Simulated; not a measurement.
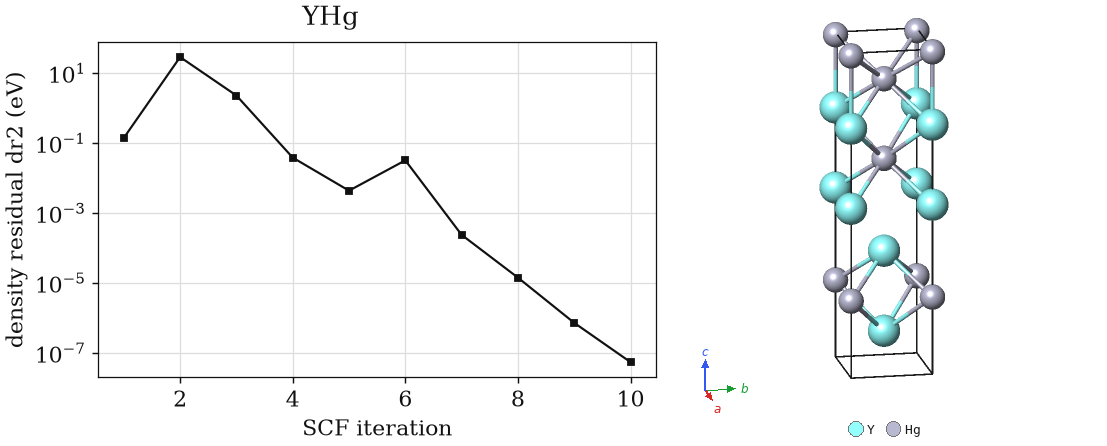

Beside the plot: the structure.

The plot shows the SCF iterations of a calculation: density residual dr2. The starting density is a sum of atomic densities corrected by a trained network.

YHg (interface cell, 8 atoms in the cell), run with an electronic-structure code.

```
crystal:
  lattice:
    - [3.6659378213, 0.0, 0.0]
    - [0.0, 3.6659378213, 0.0]
    - [0.0, 0.0, 14.8963597655]
  atoms:
    - { symbol: "Y", position: [0.5, 0.5, 0.1069296643] }
    - { symbol: Hg, position: [0.0, 0.0, -0.0079042134] }
    - { symbol: "Y", position: [0.5, 0.5, 0.3534540903] }
    - { symbol: Hg, position: [0.0, 0.0, 0.2372570321] }
    - { symbol: Hg, position: [0.5, 0.5, 0.6377429679] }
    - { symbol: "Y", position: [0.0, 0.0, 0.5215459097] }
    - { symbol: Hg, position: [0.5, 0.5, 0.8829042134] }
    - { symbol: "Y", position: [0.0, 0.0, 0.7680703357] }
basis:
  ecutwfc: 420
kpoints:
  mp_grid: { grid: [10, 10, 3] }
hamiltonian:
  xc: pbesol
scf:
  occupations: { method: gaussian, width: 0.1 }
  mixing: { preconditioner: resta }
output:
  forces: true
  eigenvalues: true
  stress: true
```

Launched with:
```bash
dft run input.yaml --threads 2 --pin off --max-ram 5120MiB --backend cpu --events-out ev --progress --plain --runs-dir out
```

> Was self-consistency reached?

The run converged; it took 10 iterations. The residual falls unevenly and jumps up by a factor of two or more twice on the way down, most sharply at step 2 (by a factor of about 200).

Timing: the run behind this (8 atoms in its input) took 16 s on 2 threads of Intel Xeon Platinum 8375C (Ice Lake), with a peak memory of 0.8 GiB. The host was shared, so the time is rough. The program was a development build.
